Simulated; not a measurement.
# Run report: C$_{3}$H$_{3}$CuN$_{4}$ (charge −1), geometry relaxation (part 1 of 2)

- system: C$_{3}$H$_{3}$CuN$_{4}$, charge −1, multiplicity 2
- method: UKS r2SCAN-D4/def2-SVPD

The geometry: GFN2-xTB (ALPB water) start. Figures and captions count atoms from 1; the log counts them from 0 in places.

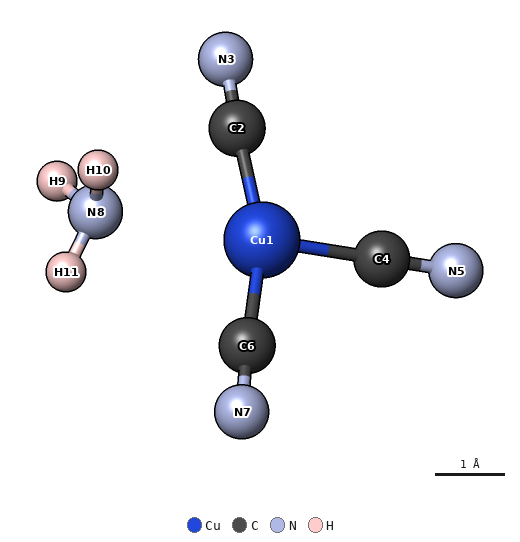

Figure 1. The structure as given in the input (ball-and-stick view, seen at a tilt; atoms are numbered from 1 in the order of the input). Sticks mark near contacts. Bond lengths as drawn: C–Cu 1.87 Å, C–N 1.15 to 1.16 Å and H–N 1.01 Å.

## Input file
```yaml
crystal:
  periodic: [false, false, false]
  atoms:
    - {symbol: Cu, position_ang: [-0.000880, 0.734280, 0.011970]}
    - {symbol: C, position_ang: [1.847420, 0.427480, -0.018100]}
    - {symbol: N, position_ang: [2.996410, 0.294830, -0.039930]}
    - {symbol: C, position_ang: [0.000700, 2.600350, -0.003320]}
    - {symbol: N, position_ang: [0.002630, 3.753000, -0.015950]}
    - {symbol: C, position_ang: [-1.849210, 0.427830, 0.052930]}
    - {symbol: N, position_ang: [-2.997840, 0.293820, 0.078360]}
    - {symbol: N, position_ang: [-0.000090, -1.875640, -0.009960]}
    - {symbol: H, position_ang: [0.782450, -2.230400, 0.525250]}
    - {symbol: H, position_ang: [0.082320, -2.198480, -0.965290]}
    - {symbol: H, position_ang: [-0.863930, -2.227070, 0.384020]}
basis:
  gaussian: {orbitals: def2-SVPD}
total_charge: -1
magnetization: {spin_polarized: true, initial_magnetization: 1}
hamiltonian: {xc: r2scan, dispersion: d4}
scf: {lower_state_search: "off"}
output: {orbitals: {seedname: orbitals}}
relax: {f_tol: 0.02, max_steps: 100}
```

Command:
```bash
dft run in.yaml --threads 4 --pin off --events-out ev --progress --plain --max-ram 4787MiB
```

## Log
```
Functional definition: r2SCAN
  name "r2SCAN"
  cite "Furness, Kaplan, Ning, Perdew & Sun, J. Phys. Chem. Lett. 11, 8208 (2020) doi:10.1021/acs.jpclett.0c02405"
  cite "Furness, Kaplan, Ning, Perdew & Sun, J. Phys. Chem. Lett. 11, 9248 (2020) doi:10.1021/acs.jpclett.0c03077"
  parent r2scan
  parameter k0 = 0.174
  parameter k1 = 0.065
  parameter a1 = 4.9479
  exchange = r2scan_x(k0 = k0, k1 = k1, a1 = a1)
  correlation = r2scan_c
these checks for a lower state are left out or cut short: stability, starts, cluster_reference, orbital_swaps, neighbouring_geometries, increment
1799 factors; their error is unknown
mean field evaluation 1: about -53691.2499 eV, gradient 1.4e2 eV
mean field evaluation 2: about -53308.3695 eV, gradient 2.7e2 eV
mean field evaluation 4: about -53721.5372 eV, gradient 8.3e1 eV
mean field evaluation 8: about -53743.7014 eV, gradient 2.2e0 eV
mean field evaluation 16: about -53743.6454 eV, gradient 5.6e-3 eV
mean field -53743.64540199 eV, -1975.0425397718 hartree, gradient 5.7e-6 eV, S^2 0.754397; 0 other end points of the search recorded, 0 dependent functions left out
the calculation of the forces begins
reference -53743.64543497 eV, -1975.0425409839 hartree; 40, 39 occupied and 158, 159 virtual orbitals, 1799 factors
relax step   1: F+E_penalty+E_count = -53743.72923061 eV  Δ(F+E_penalty+E_count) = +0.000e0 eV  max|allowed force component| = 2.233e0 eV/Å  Δτ_max = 0.0000 Å  (27 SCF iters, accepted)
these checks for a lower state are left out or cut short: stability, starts, cluster_reference, orbital_swaps, neighbouring_geometries, increment
1799 factors; their error is unknown
mean field evaluation 32: about -53743.8996 eV, gradient 1.7e-1 eV
mean field -53743.82400757 eV, -1975.0491034058 hartree, gradient 8.3e-6 eV, S^2 0.754708; 0 other end points of the search recorded, 0 dependent functions left out
[... from here on the field's lines of each further geometry are left out, up to the last ...]
relax step   2: F+E_penalty+E_count = -53743.90810451 eV  Δ(F+E_penalty+E_count) = -1.789e-1 eV  max|allowed force component| = 9.909e-1 eV/Å  Δτ_max = 0.1281 Å  (27 SCF iters, accepted)
relax step   3: F+E_penalty+E_count = -53744.01165864 eV  Δ(F+E_penalty+E_count) = -1.036e-1 eV  max|allowed force component| = 4.976e-1 eV/Å  Δτ_max = 0.1485 Å  (31 SCF iters, accepted)
relax step   4: F+E_penalty+E_count = -53744.02455590 eV  Δ(F+E_penalty+E_count) = -1.290e-2 eV  max|allowed force component| = 2.061e-1 eV/Å  Δτ_max = 0.0465 Å  (27 SCF iters, accepted)
relax step   5: F+E_penalty+E_count = -53744.03251559 eV  Δ(F+E_penalty+E_count) = -7.960e-3 eV  max|allowed force component| = 9.567e-2 eV/Å  Δτ_max = 0.0475 Å  (26 SCF iters, accepted)
relax step   6: F+E_penalty+E_count = -53744.03824451 eV  Δ(F+E_penalty+E_count) = -5.729e-3 eV  max|allowed force component| = 3.412e-1 eV/Å  Δτ_max = 0.0913 Å  (33 SCF iters, accepted)
relax step   7: F+E_penalty+E_count = -53744.04842302 eV  Δ(F+E_penalty+E_count) = -1.018e-2 eV  max|allowed force component| = 2.217e-1 eV/Å  Δτ_max = 0.2000 Å  (31 SCF iters, accepted)
relax step   8: F+E_penalty+E_count = -53744.06033083 eV  Δ(F+E_penalty+E_count) = -1.191e-2 eV  max|allowed force component| = 7.882e-1 eV/Å  Δτ_max = 0.1951 Å  (32 SCF iters, accepted)
relax step   9: F+E_penalty+E_count = -53744.07302713 eV  Δ(F+E_penalty+E_count) = -1.270e-2 eV  max|allowed force component| = 1.095e0 eV/Å  Δτ_max = 0.1612 Å  (32 SCF iters, accepted)
relax step  10: F+E_penalty+E_count = -53744.08746024 eV  Δ(F+E_penalty+E_count) = -1.443e-2 eV  max|allowed force component| = 9.185e-1 eV/Å  Δτ_max = 0.0849 Å  (26 SCF iters, accepted)
relax step  11: F+E_penalty+E_count = -53744.09920213 eV  Δ(F+E_penalty+E_count) = -1.174e-2 eV  max|allowed force component| = 6.046e-1 eV/Å  Δτ_max = 0.1740 Å  (31 SCF iters, accepted)
relax step  12: F+E_penalty+E_count = -53744.10677059 eV  Δ(F+E_penalty+E_count) = -7.568e-3 eV  max|allowed force component| = 6.187e-1 eV/Å  Δτ_max = 0.1149 Å  (30 SCF iters, accepted)
relax step  13: F+E_penalty+E_count = -53744.11168188 eV  Δ(F+E_penalty+E_count) = -4.911e-3 eV  max|allowed force component| = 5.417e-2 eV/Å  Δτ_max = 0.1113 Å  (29 SCF iters, accepted)
the calculation of the forces begins
reference -53744.02807786 eV, -1975.0566028506 hartree; 40, 39 occupied and 158, 159 virtual orbitals, 1799 factors
relax step  14: F+E_penalty+E_count = -53744.11233327 eV  Δ(F+E_penalty+E_count) = -6.514e-4 eV  max|allowed force component| = 2.767e-2 eV/Å  Δτ_max = 0.0193 Å  (26 SCF iters, accepted)
these checks for a lower state are left out or cut short: stability, starts, cluster_reference, orbital_swaps, neighbouring_geometries, increment
1799 factors; their error is unknown
mean field -53744.02815346 eV, -1975.0566056291 hartree, gradient 2.6e-6 eV, S^2 0.754022; 0 other end points of the search recorded, 0 dependent functions left out
the calculation of the forces begins
reference -53744.02818535 eV, -1975.0566068010 hartree; 40, 39 occupied and 158, 159 virtual orbitals, 1799 factors
relax step  15: F+E_penalty+E_count = -53744.11242001 eV  Δ(F+E_penalty+E_count) = -8.675e-5 eV  max|allowed force component| = 1.323e-2 eV/Å  Δτ_max = 0.0060 Å  (27 SCF iters, accepted)
```

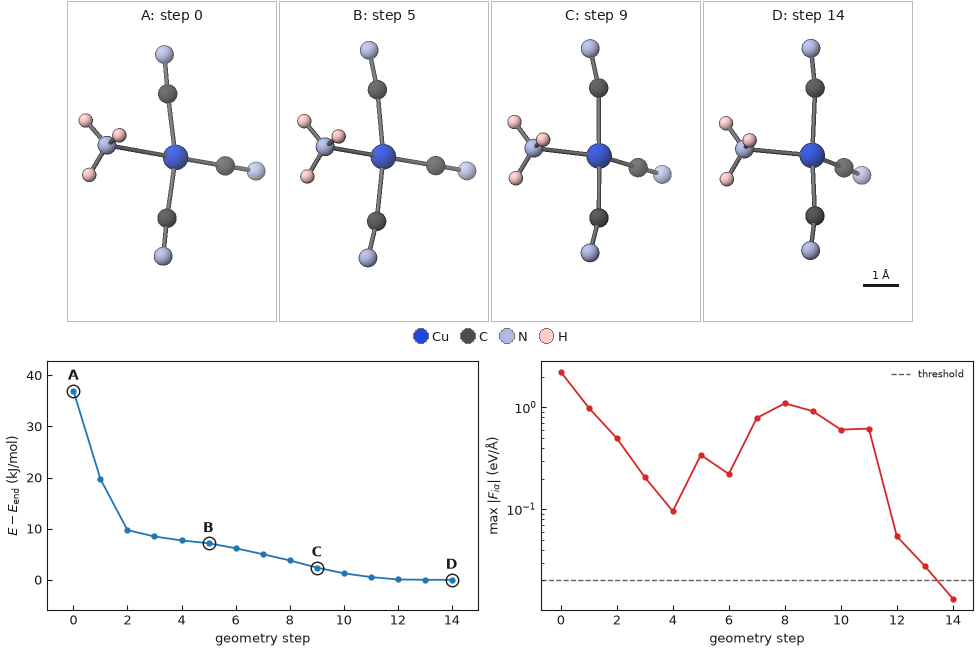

Figure 2. Frames of the relaxation (ball-and-stick view, seen at a tilt) above the curves, on which the letters mark them (the first geometry is step 0 here and step 1 in the log).

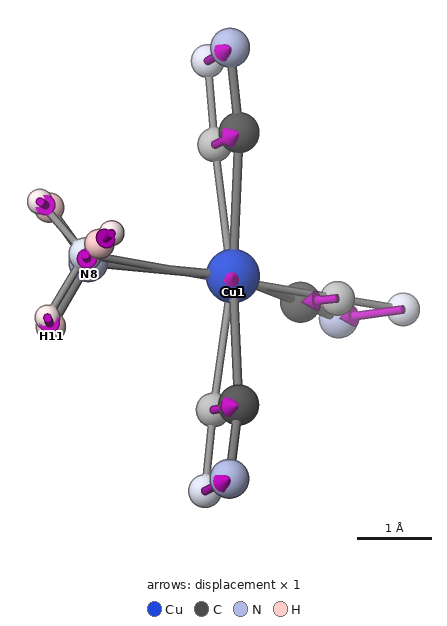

Figure 3. Start (faint) and end (solid) with the displacements as pink arrows, at true length (ball-and-stick view, seen at a tilt). The two geometries are laid on each other by the best rigid fit. Over 14 geometry steps the energy falls by 37.0 kJ/mol. Largest force component: 2.2 eV/Å at the start, 0.013 eV/Å at the end. N5 moves most after the best rigid fit: 1.05 Å. Largest moves by element: N 1.05 Å, C 0.67 Å, H 0.67 Å, Cu 0.28 Å. Among the contacts that change: Cu1–N8 2.610 → 2.159 Å, Cu1–C2 1.874 → 1.960 Å, Cu1–C4 1.866 → 1.949 Å, C4–N5 1.153 → 1.171 Å. Among the angles that change: C4–Cu1–N8 179.0° → 142.3°, C2–Cu1–C6 161.2° → 151.7°, Cu1–C6–N7 177.2° → 170.5°. (Atoms are counted from 1 in the order of the input.)

```
Total energy: -53744.11245191 eV, -1975.0597035397 hartree
Atom 0 at    -0.004166     0.560775    -0.237276 Å, force     0.001145     0.000365    -0.001493 eV/Å
Atom 1 at     1.889591     0.304697    -0.672037 Å, force     0.010908    -0.002660     0.001913 eV/Å
Atom 2 at     2.993478    -0.031233    -0.877674 Å, force    -0.009510     0.002771    -0.000664 eV/Å
Atom 3 at     0.007209     2.393306     0.425011 Å, force    -0.001716     0.005515    -0.002607 eV/Å
Atom 4 at     0.012850     3.480757     0.859776 Å, force     0.001330    -0.005324     0.001238 eV/Å
Atom 5 at    -1.910232     0.309019    -0.614937 Å, force    -0.013226    -0.003428     0.000338 eV/Å
Atom 6 at    -3.020773    -0.024792    -0.785334 Å, force     0.011024     0.003015    -0.000153 eV/Å
Atom 7 at     0.005544    -1.494251     0.423659 Å, force     0.001853    -0.006553     0.000156 eV/Å
Atom 8 at     0.834221    -1.712627     0.972170 Å, force    -0.000463     0.001678     0.000184 eV/Å
Atom 9 at     0.034450    -2.052471    -0.426399 Å, force    -0.001306     0.003479     0.000917 eV/Å
Atom 10 at    -0.842192    -1.733180     0.933021 Å, force    -0.000039     0.001144     0.000172 eV/Å
Dipole moment:     0.006218    -1.496156     0.341088 e Å
Checks for a lower state left out: stability, starts, cluster_reference, orbital_swaps, neighbouring_geometries, increment
```

## Trajectory as extended XYZ (Å, eV, eV/Å), 15 frames, from step=1 to step=15
```
11
Properties=species:S:1:pos:R:3:forces:R:3 step=1 energy=-53743.72923
Cu   -0.0009    0.7343    0.0120   -0.0020  -1.2980   0.0034
C     1.8474    0.4275   -0.0181   -0.8119   0.2728   0.0099
N     2.9964    0.2948   -0.0399    1.7660  -0.3518  -0.0269
C     0.0007    2.6004   -0.0033   -0.0023  -1.0682   0.0130
N     0.0026    3.7530   -0.0159    0.0024   2.2327  -0.0238
C    -1.8492    0.4278    0.0529    0.8340   0.2843  -0.0225
N    -2.9978    0.2938    0.0784   -1.7842  -0.3598   0.0438
N    -0.0001   -1.8756   -0.0100   -0.0325   0.2754   0.1032
H     0.7824   -2.2304    0.5252    0.2250   0.0095   0.0484
H     0.0823   -2.1985   -0.9653    0.0314  -0.0139  -0.1733
H    -0.8639   -2.2271    0.3840   -0.2257   0.0169   0.0249
11
Properties=species:S:1:pos:R:3:forces:R:3 step=2 energy=-53743.90811
Cu   -0.0001    0.6597    0.0097   -0.0076  -0.9909   0.0157
C     1.8772    0.3549   -0.0184    0.7960   0.1931  -0.0284
N     3.0396    0.2022   -0.0380   -0.1200  -0.1424   0.0096
C     0.0008    2.5596   -0.0068    0.0022   0.8153  -0.0119
N     0.0022    3.7314   -0.0201   -0.0016  -0.1171   0.0022
C    -1.8772    0.3553    0.0545   -0.8005   0.2154   0.0063
N    -3.0391    0.2005    0.0828    0.1222  -0.1483   0.0027
N    -0.0030   -1.7635   -0.0051   -0.0199   0.1184   0.1021
H     0.7884   -2.1131    0.5271    0.0921   0.0227  -0.0274
H     0.0840   -2.0704   -0.9685    0.0187   0.0033  -0.0421
H    -0.8729   -2.1165    0.3828   -0.0817   0.0305  -0.0287
11
Properties=species:S:1:pos:R:3:forces:R:3 step=3 energy=-53744.01166
Cu   -0.0056    0.5552    0.0136   -0.0047  -0.1925   0.0310
C     1.9400    0.2872   -0.0195    0.4976   0.2510  -0.0316
N     3.1005    0.1077   -0.0386   -0.3581  -0.0870   0.0137
C    -0.0006    2.5169   -0.0113    0.0070   0.3943  -0.0081
N     0.0029    3.6907   -0.0293   -0.0030  -0.3738   0.0061
C    -1.9529    0.3010    0.0574   -0.4613   0.2269  -0.0084
N    -3.1137    0.1256    0.0864    0.3480  -0.0863  -0.0029
N     0.0030   -1.6493    0.0064   -0.0475  -0.0652   0.0575
H     0.8039   -2.0024    0.5261   -0.0022  -0.0097  -0.0562
H     0.0957   -1.9223   -0.9693    0.0060  -0.0385   0.0463
H    -0.8733   -2.0103    0.3782    0.0183  -0.0191  -0.0475
```

Cost: the r2SCAN-D4/def2-SVPD relaxation behind this (11 atoms in its input) took 2.1 min of wall time on 4 threads of Arm Neoverse V2. The host was shared with other jobs. The program was a development build.
